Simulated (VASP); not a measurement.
# The band structure of GaCuSe₂

GaCuSe₂ in the tetragonal space group I4̄2d, with a = 5.619 Å and c = 11.026 Å. The plot shows bands taken from a TB-mBJ calculation by VASP (4 × 4 × 4 k-points). Dots are the computed points. Zero is the top of the valence band.

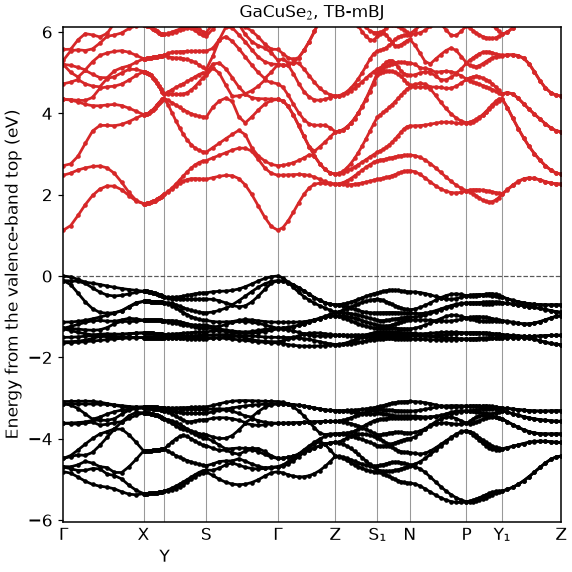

Both band edges lie at Γ on this path. The smallest gap on the path, 1.13 eV, is a vertical one to within 0.01 eV. The top valence bands (10 of them) reach down to −1.7 eV. A gap of 1.3 eV parts them from the next set. Spin–orbit coupling isn't included.

Cost of the run (VASP, SCF and bands, TB-mBJ, GaCuSe2, 8 atoms, k-mesh 4×4×4, cutoff 400 eV): 2.4 min of wall time on 8 MPI ranks of Intel Xeon 6975P-C (Granite Rapids), shared host.
